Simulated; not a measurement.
Single-point calculation, with input and output: Cs2Pt

- system: Cs2Pt (P6₃/mmc, 6 atoms in the cell)
- method: DFT, PBE, plane waves, PAW, no spin polarisation

The structure derives from a Materials Project entry. The geometry comes from this level: PBE. It belongs to a series of runs on one base structure; here: volume +3%. Figures and captions count atoms from 1; the log counts them from 0 in places.

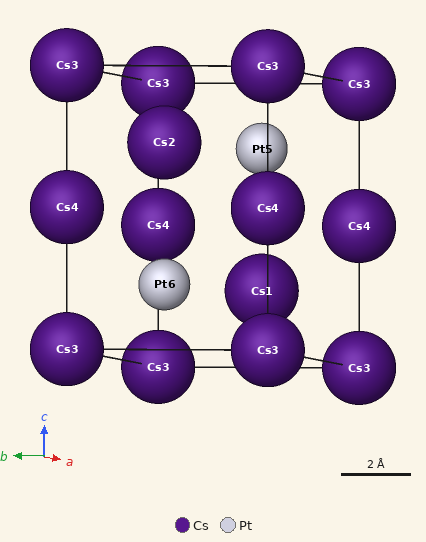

The structure (spheres-only view of the cell of the calculation, seen at an oblique angle; atoms are numbered from 1 in the order of the input). An atom can appear more than once, as a periodic image.

Input file:
```yaml
crystal:
  lattice:
    - [5.8737453592, 0.0, 0.0]
    - [-2.9368726796, 5.0868126964, 0.0]
    - [0.0, 0.0, 8.3287570084]
  atoms:
    - { symbol: Cs, position: [0.6666666667, 0.3333333333, 0.25] }
    - { symbol: Cs, position: [0.3333333333, 0.6666666667, 0.75] }
    - { symbol: Cs, position: [0.0, 0.0, 0.0] }
    - { symbol: Cs, position: [0.0, 0.0, 0.5] }
    - { symbol: Pt, position: [0.6666666667, 0.3333333333, 0.75] }
    - { symbol: Pt, position: [0.3333333333, 0.6666666667, 0.25] }
kpoints:
  mp_grid: { grid: [6, 6, 4] }
hamiltonian:
  xc: pbe
scf:
  occupations: { method: fixed }
  n_extra_bands: 5
output:
  forces: true
  stress: true
  eigenvalues: true
```

Machine: 2 threads of Arm Neoverse V1, 24 GiB of memory available, shared host.

Run as:
```bash
dft run input.yaml --threads 2 --pin off --max-ram 3686MiB --backend cpu --events-out ev --progress --plain --runs-dir out
```

Output:
```
scf.n_extra_bands = 5 over 36 filled bands (N_el = 72.0): the run solves 41 bands
Engine: dft, aarch64-unknown-linux-gnu
Pseudopotentials: kind: paw
Pseudopotential: Cs, paw, valence charge 9, recommended cutoff 420 eV (normal), Cs.paw
Pseudopotential: Pt, paw, valence charge 18, recommended cutoff 420 eV (normal), Pt.paw
Functional definition: PBE
  parameter kappa = 0.804
  parameter beta = 0.06672455060314922
  exchange = pbe_x(kappa = kappa, mu = beta*pi^2/3)
  correlation = pbe_c(beta = beta)
Crystal: 6 atoms, lattice volume = 248.852 Å³
Basis set: ecut = 420 eV, 4791 PW (Γ), exchange–correlation on 80×80×120 points (8 copies of the dense FFT grid, shifted against one another)
Bands: 41, of which v1, the nominal top of the filled ones, is band 36 counted from 1 (35 counted from 0)
Symmetry: 24 space group operations
Space group: P63/mmc (ITA 194), of the structure as read, at distance tolerance 6.3e-5 Å
k-points: 21 of 144
Non-local potential: Cs, projectors of the file, l = 0: 3, l = 1: 2, l = 2: 2, l = 3: 2
Non-local potential: Pt, projectors of the file, l = 0: 3, l = 1: 2, l = 2: 2, l = 3: 1
PAW form: soft (Blöchl's): semilocal exchange-correlation on the pseudo side does not see the compensation charge
PAW one-centre angular grid: Cs, 194 points (default); XC on 64 Gauss nodes
PAW one-centre angular grid: Pt, 590 points (default); XC on 64 Gauss nodes
Initial density: superposition of atomic densities (neutral atoms: chi_scale 0, normalization atom), corrected by the library's trained network
Initial wavefunctions: pseudopotential atomic-orbital guess
Functional: x = pbe(κ = 0.804, μ = 0.2195149727645171), c = pbe(β = 0.06672455060314922)
SCF iter   1: F=—  HF=-47728.985614 eV  |F-HF|=—  |Δ(HF+E_count)|=         —  Δρ=1.49e-3  dr2=7.95e-3  ethr=1.77e-3  ⟨swp⟩=5.1  Hψ=2901  notcnv=0  defer=44
preconditioner: auto → Resta (q_TF=auto, 2.219 Å⁻¹)  ε∞=6.3  [insulator: Δε(μ)=1.573 eV  Ē_g=7.096 eV  n_scr=40 (ndim 8)  ℏωp=16.3 eV  f_vac=0.000  ε∞_Penn≈6.3]
SCF iter   2: F=—  HF=-47728.989122 eV  |F-HF|=—  |Δ(HF+E_count)|=   3.51e-3  Δρ=7.75e-4  dr2=2.41e-3  ethr=1.10e-5  ⟨swp⟩=3.3  Hψ=1831  notcnv=0  defer=63
SCF iter   3: F=—  HF=-47728.989243 eV  |F-HF|=—  |Δ(HF+E_count)|=   1.20e-4  Δρ=3.42e-4  dr2=5.75e-4  ethr=3.35e-6  ⟨swp⟩=2.3  Hψ=1387  notcnv=0  defer=63
SCF iter   4: F=—  HF=-47728.989342 eV  |F-HF|=—  |Δ(HF+E_count)|=   9.99e-5  Δρ=3.68e-4  dr2=7.11e-4  ethr=7.98e-7  ⟨swp⟩=2.0  Hψ=1093  notcnv=0  defer=62
SCF iter   5: F=—  HF=-47728.989251 eV  |F-HF|=—  |Δ(HF+E_count)|=   9.15e-5  Δρ=6.02e-5  dr2=2.33e-5  ethr=7.98e-7  ⟨swp⟩=2.0  Hψ=1093  notcnv=0  defer=42
SCF iter   6: F=—  HF=-47728.989317 eV  |F-HF|=—  |Δ(HF+E_count)|=   6.55e-5  Δρ=2.92e-5  dr2=4.94e-6  ethr=3.23e-8  ⟨swp⟩=2.5  Hψ=1396  notcnv=0  defer=34
SCF iter   7: F=—  HF=-47728.989317 eV  |F-HF|=—  |Δ(HF+E_count)|=   6.66e-7  Δρ=5.72e-6  dr2=2.24e-7  ethr=6.86e-9  ⟨swp⟩=2.5  Hψ=1340  notcnv=0  defer=34
SCF iter   8: F=-47728.989317 eV  HF=-47728.989317 eV  |F-HF|=1.40e-8  |Δ(HF+E_count)|=   1.71e-8  Δρ=1.81e-6  dr2=2.10e-8  ethr=1.39e-10  ⟨swp⟩=12.0  Hψ=4371  notcnv=0
SCF 1 converged in 8 iterations: F = -47728.989317 eV  dr2 = 2.10e-8
  greatest PAW one-centre occupation: 1.000 electrons in one spin orbital (limit 2), on the Pt atom at site 5 (counted from 0), in its partial waves of l = 0
```

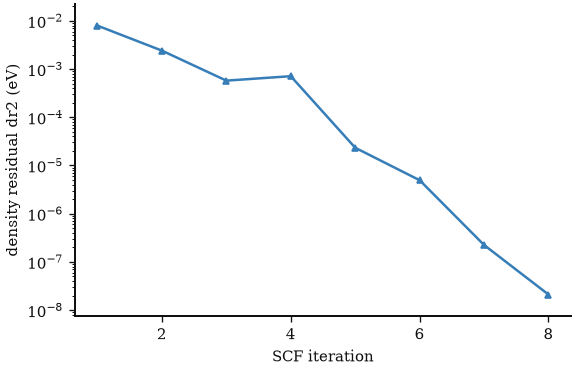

Convergence of the self-consistent field: density residual dr2 against the SCF iteration. The residual falls almost steadily, with no more than small rises.

```
SCF converged after 8 iterations
Free energy (F): -47728.989317 eV
Harris-Foulkes:  -47728.989317 eV  (|F-HF|=1.40e-8)
Internal energy: -47728.989317 eV  (E = F + TS)
E sigma→0 (E₀):  -47728.989317 eV
Fermi energy:    6.722176 eV
--- Per-component energies (eV) ---
  E_band       = -883.006236
  E_kinetic    = 1855.540927
  E_local      = -6946.668086  (includes V_loc(G=0)·N_el)
  E_nonlocal   = 525.196218
  E_hartree    = 2731.279259
  E_xc         = -1221.651740
  E_vxc        = -1112.142111  (∫ρ·V_xc dr)
  E_paw        = -39178.450262  (= ΣΔE_a)
  E_vpaw       = -667.504427  (= ΣTr[D̂ρ^β])
  E_aug_tail   = 0.000389  (compensation charges beyond the density's cutoff)
  E_ewald      = -5494.236021
  E_smearing   = -0.000000  (= −TS)
  E_closure    = 0.000000  (closes the sum)
  Σ components = -47728.989317   (vs F -47728.989317, Δ=0.00e0)
--- Forces (eV/Å), atoms counted from 1 ---
  atom   1  Cs    -0.00000000    -0.00000000     0.00000000
  atom   2  Cs     0.00000000     0.00000000     0.00000000
  atom   3  Cs    -0.00000000    -0.00000000    -0.00000000
  atom   4  Cs    -0.00000000    -0.00000000     0.00000000
  atom   5  Pt     0.00000000    -0.00000000     0.00000000
  atom   6  Pt     0.00000000     0.00000000     0.00000000
  max |Σ_I F_I| component: 1.85e-17 eV/Å
--- Stress (GPa, compression-positive) ---
       -0.450878      -0.000000      -0.000000
       -0.000000      -0.450878       0.000000
       -0.000000       0.000000      -0.247564
  P = ⅓ Tr σ = -0.3831 GPa (-3.831 kbar)
--- Band table (eV; the first three rows and the last of 21) ---
  k-point 0: bands = ["-88.5698", "-88.5698", "-42.8567", "-42.8567", "-42.8567", "-42.8567", "-42.7966", "-42.7966", "-15.4450", "-15.3492", "-14.7889", "-14.7601", "-2.7229", "-2.4836", "-2.4836", "-2.1507", "-2.1507", "-2.0992", "-1.7975", "-1.7878", "-1.7878", "-1.4635", "-1.4635", "-1.4590", "4.8299", "5.9316", "6.3082", "6.3082", "6.3336", "6.5861", "6.5861", "6.6892", "6.6892", "6.6922", "6.7219", "6.7219", "8.6707", "8.6707", "8.9234", "9.6080", "10.2223"]
  k-point 1: bands = ["-88.5698", "-88.5698", "-42.8567", "-42.8567", "-42.8567", "-42.8567", "-42.7966", "-42.7966", "-15.4318", "-15.3642", "-14.7838", "-14.7636", "-2.6294", "-2.4488", "-2.4488", "-2.2262", "-2.2262", "-2.1833", "-1.7662", "-1.7140", "-1.7140", "-1.5345", "-1.4975", "-1.4975", "5.0223", "5.8146", "6.3599", "6.3599", "6.4194", "6.5823", "6.5823", "6.6573", "6.6573", "6.6965", "6.7070", "6.7070", "8.8379", "8.8379", "8.8601", "9.6920", "9.8440"]
  k-point 2: bands = ["-88.5698", "-88.5698", "-42.8567", "-42.8567", "-42.8567", "-42.8567", "-42.7966", "-42.7966", "-15.3988", "-15.3988", "-14.7730", "-14.7730", "-2.4024", "-2.4024", "-2.3531", "-2.3531", "-2.3531", "-2.3531", "-1.6716", "-1.6716", "-1.5907", "-1.5907", "-1.5907", "-1.5907", "5.4550", "5.4550", "6.4829", "6.4829", "6.4829", "6.4829", "6.5976", "6.5976", "6.6712", "6.6712", "6.6712", "6.6712", "9.1464", "9.1464", "9.2842", "9.2842", "9.2842"]
  k-point 20: bands = ["-88.5698", "-88.5698", "-42.8567", "-42.8567", "-42.8567", "-42.8567", "-42.7966", "-42.7966", "-15.3796", "-15.3796", "-14.7896", "-14.7896", "-2.6562", "-2.6562", "-2.5390", "-2.5390", "-2.2317", "-2.2317", "-1.7148", "-1.7148", "-1.5396", "-1.5396", "-1.3381", "-1.3381", "6.1442", "6.1442", "6.3020", "6.3020", "6.4418", "6.4418", "6.4894", "6.4894", "6.6207", "6.6207", "6.7222", "6.7222", "8.9789", "8.9789", "9.2970", "9.2970", "10.0705"]
```

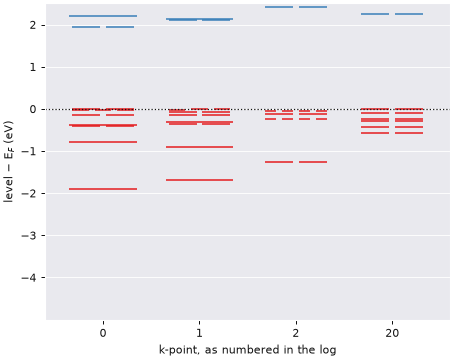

Kohn–Sham levels near the Fermi level (dotted) at the few k-points that the log prints; levels within 0.02 eV of each other stand side by side. Among these points the highest filled and lowest empty levels are 1.95 eV apart; the gap on the full mesh, 1.64 eV, has an edge at a point that isn't printed.

Summary:

| quantity | value |
| --- | --- |
| outcome | converged |
| space group (tolerance 0.01 Å) | P6₃/mmc (194) |
| electrons treated | 72 |
| free energy | −47728.9893 eV |
| Fermi energy | 6.722 eV |
| gap on the k-point mesh | 1.64 eV |
| pressure | −0.38 GPa |
| largest force (length of the vector) | under 0.001 eV/Å |
| wall time | 6.5 s (CPU time 13 s) |
| peak memory | 0.54 GiB |

Spin–orbit coupling is left out, which matters for Pt.
